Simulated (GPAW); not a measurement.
# Real and imaginary parts of ε for BP

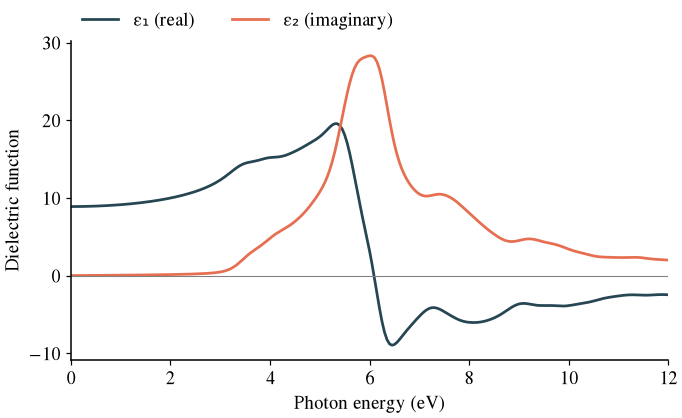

BP (space group F4̄3m, No. 216), a = 4.538 Å. The run used LDA in GPAW, in the random-phase approximation with local fields, on a mesh of 18 × 18 × 18 k-points, with Lorentzian lines of 0.20 eV full width, widened afterwards by a Gaussian of 0.40 eV to dampen the ripples of the k-mesh.

The curve of ε₁ starts from ε∞ = 8.88, which gives a refractive index of 2.98 for light well below the gap. ε₂ is largest at 6.0 eV, where it reaches 28.3. ε₁ turns negative at 6.1 eV. The smallest vertical gap on the mesh is 3.38 eV.

Small bumps, above all near the onset, can be left over from the k-mesh. Excitons are missing, so measured absorption is stronger near its onset. The smallest gap of all, 1.20 eV on the mesh, is indirect; the weak absorption that sets in there needs phonons and is missing here. LDA as a rule gives too small gaps, so direct absorption probably starts at a higher energy in the real crystal.

Unless a measurement is named, the values are calculated.

Wall times in the study that this comes from, which may hold more runs than are used here (GPAW, LDA, BP, 2 atoms, cutoff 450 eV), all on 1 thread of Intel Xeon 6975P-C (Granite Rapids), shared host:

| run | k-mesh | local-field cutoff | wall time |
| --- | --- | --- | --- |
| SCF | 8×8×8 | – | 1.9 s |
| states at fixed density | 18×18×18 | – | 17 s |
| dielectric function | 18×18×18 | 60 eV | 2.6 s |

Each time is that of one step. Some steps read the files of earlier runs, which need not all be listed here.
